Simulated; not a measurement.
# Simulated XPS, UPS and emission spectra of RbNO3

What would valence photoemission of RbNO3 look like, and what sets its shape?

Method: DFT, PBEsol, plane-wave PAW, default files, scalar-relativistic, in the first sound run; inputs show where later runs differ.

### 1. Starting point

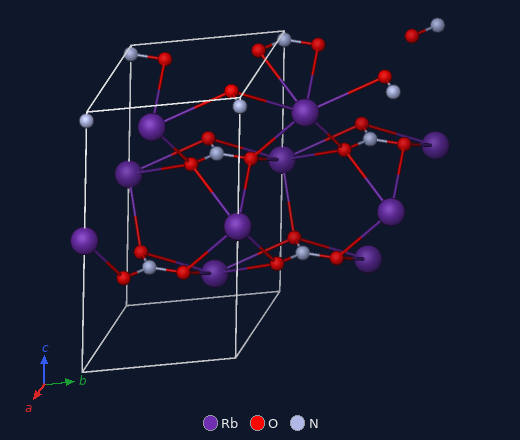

The cell as given, slightly off an axis (rubidium purple, oxygen red, nitrogen light blue). 1×2×1 cells are drawn. This picture shows the conventional cell, with its axes. Bonds to atoms that aren't drawn are left out. Some periodic images of atoms are drawn too.

### 2. Self-consistent run, DOS and bands

First the ground state, then the DOS by atom and shell, which the cross sections turn into spectra. The DOS is taken on a denser mesh than the density.

Input file input.yaml:

```yaml
crystal:
  lattice:
    - [2.8197236477, 1.627968207, 3.4602663446]
    - [-2.8197236477, 1.627968207, 3.4602663446]
    - [0.0, -3.255936414, 3.4602663446]
  atoms:
    - { symbol: Rb, position: [0.505086, 0.505086, 0.505086] }
    - { symbol: O, position: [0.0951, 0.0951, 0.705558] }
    - { symbol: O, position: [0.705558, 0.0951, 0.0951] }
    - { symbol: O, position: [0.0951, 0.705558, 0.0951] }
    - { symbol: "N", position: [0.966257, 0.966257, 0.966257] }
kpoints:
  mp_grid: { grid: [6, 6, 6] }
  band_path:
    path:
      - [[0.0, 0.0, 0.0], [0.5, 0.5, 0.5], [0.685769, 0.314231, 0.5]]
      - [[0.5, -0.314231, 0.314231], [0.5, 0.0, 0.0], [0.0, 0.0, 0.0], [0.407116, -0.407116, 0.0]]
      - [[0.592884, 0.0, 0.407116], [0.5, 0.0, 0.5], [0.0, 0.0, 0.0]]
    npoints: 12
scf:
  occupations: { method: fermi_dirac, width: 0.02 }
  n_extra_bands: 14
hamiltonian:
  xc: pbesol
  pseudopotentials: { kind: paw }
output:
  forces: true
  stress: true
  dos:
    projected: true
    de: 0.05
    e_range: [-30, 12]
    nscf_kmesh: { grid: [10, 10, 10] }
  fatbands: true
```

On the command line:

```sh
dft run input.yaml --threads 2 --pin off --max-ram 4096MiB --backend cpu --events-out ev --progress --plain --runs-dir out
```

Numbers of over 12 decimals in the logs are rounded to 6 here.

The program printed:

```text
scf.n_extra_bands = 14 over 16 filled bands (N_el = 32.0): the run solves 30 bands
Engine: dft, aarch64-unknown-linux-gnu
Pseudopotentials: kind: paw
Pseudopotential: Rb, paw, valence charge 9, recommended cutoff 420 eV (normal), Rb.paw
Pseudopotential: O, paw, valence charge 6, recommended cutoff 420 eV (normal), O.paw
Pseudopotential: N, paw, valence charge 5, recommended cutoff 420 eV (normal), N.paw
Functional definition: PBEsol
  exchange = pbesol_x
  correlation = pbesol_c
Crystal: 5 atoms, lattice volume = 95.304 Å³
Basis set: ecut = 420 eV, 1883 PW (Γ), exchange–correlation on 64×64×64 points (8 copies of the dense FFT grid, shifted against one another)
Bands: 30, of which v1, the nominal top of the filled ones, is band 16 counted from 1 (15 counted from 0)
Symmetry: 6 space group operations
Space group: R3m (ITA 160), of the structure as read, at distance tolerance 4.6e-5 Å
k-points: 32 of 216 (time reversal used)
Non-local potential: Rb, projectors of the file, l = 0: 3, l = 1: 2, l = 2: 2
Non-local potential: O, projectors of the file, l = 0: 2, l = 1: 2, l = 2: 1
Non-local potential: N, projectors of the file, l = 0: 2, l = 1: 2, l = 2: 1
PAW form: soft (Blöchl's): semilocal exchange-correlation on the pseudo side does not see the compensation charge
PAW frozen core: Rb, regenerated for the run's functional, and the local potential with it (the file was generated under x = pbe(κ = 0.804, μ = 0.219515), c = pbe(β = 0.066725))
PAW frozen core: O, regenerated for the run's functional, and the local potential with it (the file was generated under x = pbe(κ = 0.804, μ = 0.219515), c = pbe(β = 0.066725))
PAW frozen core: N, regenerated for the run's functional, and the local potential with it (the file was generated under x = pbe(κ = 0.804, μ = 0.219515), c = pbe(β = 0.066725))
PAW one-centre angular grid: Rb, 110 points (default); XC on 64 Gauss nodes
PAW one-centre angular grid: O, 110 points (default); XC on 64 Gauss nodes
PAW one-centre angular grid: N, 110 points (default); XC on 64 Gauss nodes
Initial density: superposition of atomic densities (neutral atoms: chi_scale 0, normalization atom), corrected by the library's trained network
Initial wavefunctions: pseudopotential atomic-orbital guess
Functional: x = pbesol(κ = 0.804, μ = 0.123457), c = pbesol(β = 0.046)
SCF iter   1: F=—  HF=-5275.808988 eV  |F-HF|=—  |Δ(HF+E_count)|=         —  Δρ=6.07e-3  dr2=2.16e-2  ethr=1.77e-3  ⟨swp⟩=6.3  Hψ=4967  notcnv=0  defer=21
preconditioner: auto → Resta (q_TF=auto, 2.275 Å⁻¹)  ε∞=2.3  [insulator: Δε(μ)=3.009 eV  Ē_g=17.575 eV  σ=0.020 eV  W_gap=1.00  n_scr=20 (ndim 8)  ℏωp=20.1 eV  f_vac=0.230  D(μ)=0.00/eV (n_scr^D=0)  ε∞_Penn≈2.3]
SCF iter   2: F=—  HF=-5275.804995 eV  |F-HF|=—  |Δ(HF+E_count)|=   3.99e-3  Δρ=1.56e-3  dr2=1.20e-3  ethr=6.74e-5  ⟨swp⟩=2.2  Hψ=1929  notcnv=0  defer=207
SCF iter   3: F=—  HF=-5275.805351 eV  |F-HF|=—  |Δ(HF+E_count)|=   3.56e-4  Δρ=3.80e-4  dr2=8.30e-5  ethr=3.75e-6  ⟨swp⟩=2.0  Hψ=1222  notcnv=0  defer=207
SCF iter   4: F=—  HF=-5275.805447 eV  |F-HF|=—  |Δ(HF+E_count)|=   9.58e-5  Δρ=1.88e-4  dr2=2.60e-5  ethr=2.59e-7  ⟨swp⟩=2.0  Hψ=1189  notcnv=0  defer=207
SCF iter   5: F=—  HF=-5275.805453 eV  |F-HF|=—  |Δ(HF+E_count)|=   5.96e-6  Δρ=4.69e-5  dr2=1.96e-6  ethr=8.13e-8  ⟨swp⟩=2.0  Hψ=1088  notcnv=0  defer=207
SCF iter   6: F=—  HF=-5275.805455 eV  |F-HF|=—  |Δ(HF+E_count)|=   1.87e-6  Δρ=1.04e-5  dr2=1.40e-7  ethr=6.12e-9  ⟨swp⟩=2.0  Hψ=1114  notcnv=0  defer=207
SCF iter   7: F=-5275.805455 eV  HF=-5275.805455 eV  |F-HF|=1.96e-8  |Δ(HF+E_count)|=   2.73e-7  Δρ=2.27e-6  dr2=8.57e-9  ethr=3.13e-10  ⟨swp⟩=10.6  Hψ=5109  notcnv=0
SCF 1 converged in 7 iterations: F = -5275.805455 eV  dr2 = 8.57e-9
  greatest PAW one-centre occupation: 0.973 electrons in one spin orbital (limit 2), on the Rb atom at site 0 (counted from 0), in its partial waves of l = 0
NSCF: frozen V_eff on 87 k-points
NSCF: frozen V_eff on 116 k-points
SCF converged after 7 iterations
Free energy (F): -5275.805455 eV
Harris-Foulkes:  -5275.805455 eV  (|F-HF|=1.96e-8)
Internal energy: -5275.805455 eV  (E = F + TS)
E sigma→0 (E₀):  -5275.805455 eV
Fermi energy:    2.953830 eV
--- Per-component energies (eV) ---
  E_band       = -263.066741
  E_kinetic    = 844.650763
  E_local      = -2589.060397  (includes V_loc(G=0)·N_el)
  E_nonlocal   = 365.470267
  E_hartree    = 883.324019
  E_xc         = -403.492336
  E_vxc        = -487.322662  (∫ρ·V_xc dr)
  E_paw        = -3147.906215  (= ΣΔE_a)
  E_vpaw       = -163.458742  (= ΣTr[D̂ρ^β])
  E_aug_tail   = 0.007321  (compensation charges beyond the density's cutoff)
  E_ewald      = -1229.056509
  E_core_change = 0.257633  (= ΣΔE_core)
  E_smearing   = -0.000000  (= −TS)
  E_closure    = -0.000000  (closes the sum)
  Σ components = -5275.805455   (vs F -5275.805455, Δ=0.00e0)
--- Forces (eV/Å), atoms counted from 1 ---
  atom   1  Rb     0.00000000     0.00000000     0.10883056
  atom   2  O      0.00000000    -0.69022504    -0.02207071
  atom   3  O      0.59775242     0.34511252    -0.02207071
  atom   4  O     -0.59775242     0.34511252    -0.02207071
  atom   5  N     -0.00000000     0.00000000    -0.04264234
  max |Σ_I F_I| component: 2.39e-5 eV/Å
--- Stress (GPa, compression-positive) ---
       -2.820765       0.000000      -0.000000
        0.000000      -2.820765       0.000000
       -0.000000       0.000000      -0.641345
  P = ⅓ Tr σ = -2.0943 GPa (-20.943 kbar)
--- Band table (eV; the first three rows and the last of 32) ---
  k-point 0: bands = [... 12 lower, -0.4753, -0.4369, -0.4369, 1.3754, 4.9200, 6.1138, 9.4816, 9.4816, ... 10 higher]
  k-point 1: bands = [... 12 lower, -0.5385, -0.3916, -0.3765, 1.3183, 4.8922, 6.4785, 9.3453, 9.6598, ... 10 higher]
  k-point 2: bands = [... 12 lower, -0.5969, -0.3244, -0.3007, 1.2048, 4.8646, 7.3357, 9.0237, 10.0576, ... 10 higher]
  k-point 31: bands = [... 12 lower, -0.5704, -0.1681, -0.1681, 1.4279, 4.4583, 8.3547, 9.5053, 10.4392, ... 10 higher]
```

Wall time 28 s (2 threads of Arm Neoverse V1, shared host); peak memory 0.42 GiB.

This step gave:

| Quantity | Value |
| --- | --- |
| free energy | -5275.8055 eV |
| Fermi energy | 2.954 eV |
| symmetry operations | 6 |
| pressure | -2.094 GPa |
| gap on the k-mesh | 3.030 eV |
| zero of energy | valence-band maximum |
| share of occupied states in no projected shell | 0.0065 of the occupied states in the window |
| gap on the path | 3.030 eV |
| least direct gap on the path | 3.030 eV |
| valence top on path | 0 eV |

The electronic bands at the labelled points (eV, zero at the valence-band maximum; v1 is the highest filled band, c1 the lowest empty one):

```tsv
point	v4	v3	v2	v1	c1	c2
Γ	-1.90	-1.86	-1.86	-0.05	3.49	4.69
T	-2.00	-1.60	-1.60	0.00	3.03	6.93
H2	-1.98	-1.71	-1.62	-0.14	3.30	7.09
jump to H0	-1.98	-1.71	-1.62	-0.14	3.30	7.09
L	-2.05	-1.73	-1.68	-0.28	3.43	6.59
Γ	-1.90	-1.86	-1.86	-0.05	3.49	4.69
S0	-1.98	-1.80	-1.63	-0.23	3.44	6.84
jump to S2	-1.98	-1.80	-1.63	-0.23	3.44	6.84
F	-1.95	-1.82	-1.62	-0.19	3.43	6.85
Γ	-1.90	-1.86	-1.86	-0.05	3.49	4.69
```

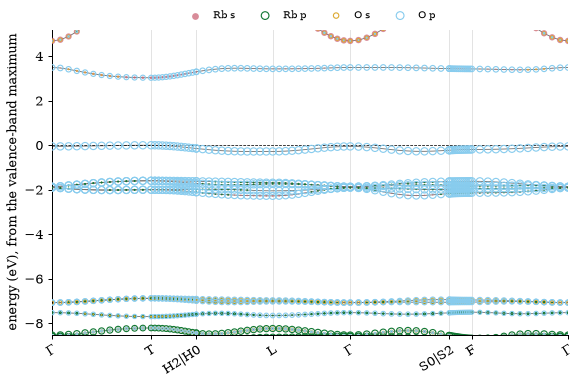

Electronic bands along the path; dots are coloured as in the legend, and their area grows with the weight.

The DOS has structure finer than the step of the table below, so its rows give means over 2.5 eV, whole bins alone (the curve runs from -26.9 to 13.3 eV). Peaks (eV: height): total -19.90: 40, -8.70: 24.5, -7.00: 28.0, -2.00: 20.7; O 2p -7.00: 14.5, -2.00: 20.2, -1.70: 17.3, -0.20: 10.4; Rb 4p -8.70: 22.4; O 2s -25.40: 7.89, -19.90: 23.9, -9.60: 3.15, -7.00: 7.10; N 2p -19.90: 13.6, -7.60: 8.88, -7.00: 4.07, 3.40: 3.74.

* holds the states left over by the projection beside any projected weight of its own. The DOS by E, zero at the valence-band maximum; means over each step; 7 of 9 lines; values in states/eV/cell:

```tsv
E (eV)	total	O 2p	Rb 4p	O 2s	N 2p	Rb 5p*	N 2s
-25.0	1.60	0.136	1.7e-4	0.317	7.9e-4	0	0.329
-22.5	0	0	0	0	0	0	0
-20.0	1.60	0.0788	6.5e-4	0.958	0.545	0	0
-17.5	0	0	0	0	0	0	0
-15.0	0	0	0	0	0	0	0
-12.5	0	0	0	0	0	0	0
-10.0	1.38	0.271	0.677	0.310	0.0161	0.00771	0.0697
-7.5	4.22	1.25	1.69	0.519	0.702	0.0349	0.0193
-5.0	0	0	0	0	0	0	0
-2.5	3.20	3.11	0	0.00154	0.00143	0.0584	2.2e-5
0.0	0.800	0.794	0	1.4e-4	8.8e-5	0.00556	2.8e-5
2.5	0.800	0.453	0	0.00115	0.293	0.0309	7.5e-5
5.0	0.220	0.0130	0	0.0255	0.00200	0.0185	0.00458
7.5	2.05	0.169	0	0.0590	0.0591	1.28	0.131
10.0	3.88	0.288	0	0.0402	0.0809	3.13	0.194
```

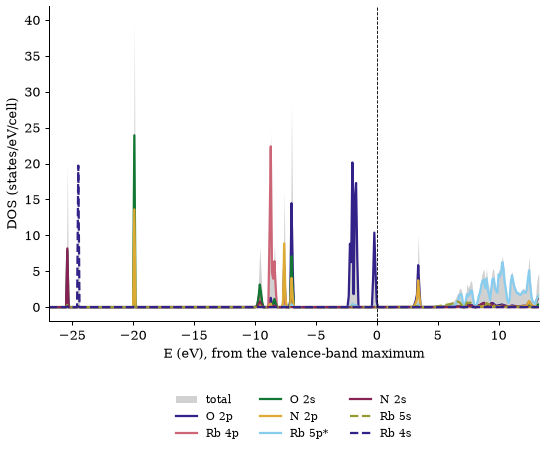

DOS against E.

Sums over each group's atoms; a table of it gives point samples, which can step over narrow peaks. The DOS of the group by E, zero at the valence-band maximum; values in states/eV:

```tsv
E (eV)	O2: O 2p	Rb1: Rb 4p	O2: O 2s	N5: N 2p	N5: N 2s	Rb1: Rb 5s	Rb1: Rb 4s
-25	0	0	0	0	0	0	0
-20	0.229	0	2.78	1.58	1.5e-5	0.0129	0
-15	0	0	0	0	0	0	0
-10	0.0415	0	0.0513	1.4e-4	0.0115	0.00425	0
-5	0	0	0	0	0	0	0
0	2.09	0	2.2e-4	2.3e-4	7.5e-6	3.1e-6	0
5	0.00579	0	0.0253	0.00114	0.00200	0.114	0
10	0.232	0	0.0379	0.0823	0.125	0.0878	0
```

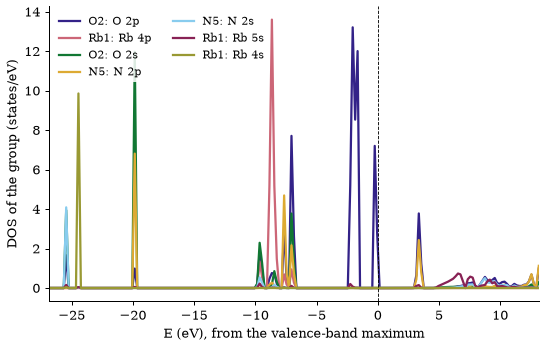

DOS of the group against E.

This run's widths, added to any smearing of the DOS itself: Gaussian 0.45 eV, Lorentzian 0.05 eV plus 0.08 an eV of depth. Intensity against binding energy, zero at the valence-band maximum; values in % of the maximum within 13 eV:

```tsv
binding energy (eV)	40.8 eV	1486.7 eV	9251.7 eV
0	29.3	3.87	0.786
2	91.5	11.7	2.19
4	1.44	1.44	1.28
6	4.95	5.90	4.85
8	18.5	46.1	44.4
10	6.71	20.8	18.3
12	0.844	2.55	2.51
14	0.487	1.37	1.46
16	0.569	1.48	1.58
18	1.56	3.50	3.07
20	8.09	16.3	11.4
22	1.44	5.59	9.17
24	1.56	18.8	44.3
26	2.24	11.3	19.2
```

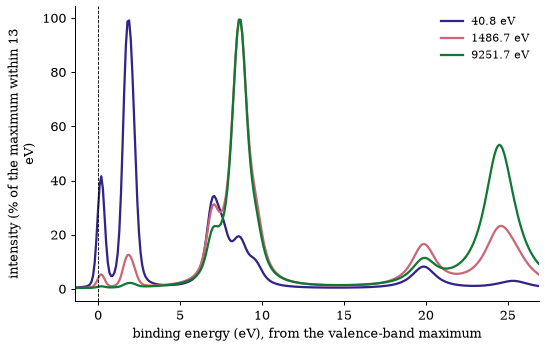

Intensity against binding energy.

Maxima picked by a test of local sharpness, so broad peaks and shoulders can be missing; peaks within 0.45 eV of a curve's cut are left out. Valence peaks, by row:

```tsv
photon energy (eV)	binding energy (eV)	height (% of the maximum within 13 eV)	main shell	its share (%)
40.8	19.87	8.25	N 2p	58.71
40.8	8.571	19.47	Rb 4p	52.66
40.8	7.071	34.42	O 2p	65.76
40.8	1.871	100	O 2p	99.8
40.8	0.1714	41.76	O 2p	99.77
1487	24.57	23.27	Rb 4s	78.92
1487	19.87	16.6	O 2s	90.56
1487	8.621	100	Rb 4p	93.11
1487	7.071	31.33	O 2s	45.35
1487	1.871	12.68	O 2p	93.24
1487	0.1714	5.371	O 2p	91.88
9252	24.47	53.19	Rb 4s	95.15
9252	19.92	11.47	O 2s	76.27
9252	8.621	100	Rb 4p	96.2
```

The intensity has structure finer than the step of the table below, so its rows give means over 2 eV, whole bins alone (the curve runs from -26.9 to 1.40 eV). Peaks (eV: height): O K -7.1: 25.6, -1.9: 99.7, -0.2: 34.5; O K, E along x -7.0: 32.0, -2.0: 77.5, -0.2: 49.3; O K, E along y -7.0: 32.0, -2.0: 77.5, -0.2: 49.3; O K, E along z -7.6: 21.3, -1.7: 164; N K -19.9: 51.7, -7.4: 99.8.

Shapes are the site's partial DOS without matrix elements, which overweights lines from ligand s bands. The intensity by emission energy less the core level's binding energy, zero at the valence-band maximum; means over each step; 7 of 8 lines; values in % of the unpolarised maximum:

```tsv
emission energy less the core level's binding energy (eV)	O K	O K, E along x	O K, E along y	O K, E along z	N K	N K, E along x	N K, E along y
-24	0.863	1.26	1.26	0.0618	2.71	3.96	3.96
-22	0.452	0.651	0.651	0.0539	10.2	15.2	15.2
-20	1.00	1.47	1.47	0.0644	41.2	61.6	61.6
-18	0.419	0.585	0.585	0.0853	13.2	19.5	19.5
-16	0.246	0.308	0.308	0.123	3.27	4.56	4.56
-14	0.322	0.384	0.384	0.199	1.83	2.13	2.13
-12	0.743	0.913	0.913	0.404	1.97	1.57	1.57
-10	4.98	6.53	6.53	1.87	6.50	2.88	2.88
-8	14.9	15.4	15.4	14.1	62.6	23.7	23.7
-6	9.63	12.5	12.5	3.80	26.4	23.1	23.1
-4	3.29	3.40	3.40	3.08	2.45	1.71	1.71
-2	57.7	43.7	43.7	85.7	1.14	0.881	0.881
0	19.3	25.2	25.2	7.56	0.558	0.422	0.422
```

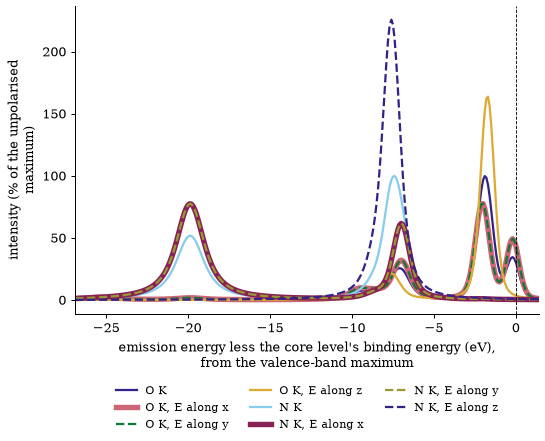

Intensity, plotted against emission energy less the core level's binding energy.

Shapes are the site's partial DOS without matrix elements, which overweights lines from ligand s bands. Emission peaks, by row:

```tsv
line	energy (eV)	height (%)
O K	-7.071	25.63
O K	-1.871	100
O K	-0.2214	34.53
O K, E along x	-9.371	9.837
O K, E along x	-6.971	32.02
O K, E along x	-2.021	78
O K, E along x	-0.1714	49.37
O K, E along y	-9.371	9.837
O K, E along y	-6.971	32.02
O K, E along y	-2.021	78
O K, E along y	-0.1714	49.37
O K, E along z	-7.621	21.34
O K, E along z	-1.721	164.5
N K	-19.87	51.78
N K	-7.421	100
N K, E along x	-19.87	77.51
N K, E along x	-6.971	61.69
N K, E along y	-19.87	77.51
N K, E along y	-6.971	61.69
N K, E along z	-7.571	225.7
```

Recipe: projected DOS times atomic cross section and asymmetry factor (unpolarised light, 45° from the beam), occupied states only, Fermi edge at 20 K, a Lorentzian width of 0.05 eV growing by 0.08 eV per eV of binding energy, and a resolution of 0.45 eV. Curves are cut 10 eV under the photon energy, above any shell that the free atom's threshold puts out of reach, or at the lower edge of the window: 26.9 eV at 40.8 eV, 26.9 eV at 1486.7 eV and 26.9 eV at 9251.7 eV. A star in tables and legends marks shells that hold the states left over by the projection (0.7 % of the filled ones), a stand-in for orbitals that the files don't project on. Matrix elements of the solid and inelastic losses aren't modelled, nor non-dipole terms, which matter above 3 keV.

How the area divides among the shells (%):

```tsv
shell	40.8 eV	1486.7 eV	9251.7 eV
Rb 4s	0.2	16.8	40.6
Rb 4p	7.6	47.8	43.7
O 2s	5.9	25.8	13.4
O 2p	71.9	5.9	0.5
N 2s	1.4	3.0	1.4
N 2p	12.9	0.6	0.0
```

At this level the gap is 3.03 eV on the path.

(Part 1 of 3 ends here.)

[Logs are printed without paths, hosts, clocks, repeated set-up lines and the standing remarks that a program may print on its own settings, such as how far it seeks lower states.]

[Hosts, paths, dates, database ids (printed as entryN), source tags and the programs' standing remarks are cut or masked in the printed files.]

[Maps of the electrostatic potential energy from the program leave out the sawtooth potential of an applied field or a dipole correction, so their vacuum need not be flat; work functions include it.]

[Peak lists hold at most the 14 tallest peaks of each spectrum; further lines can be left out.]
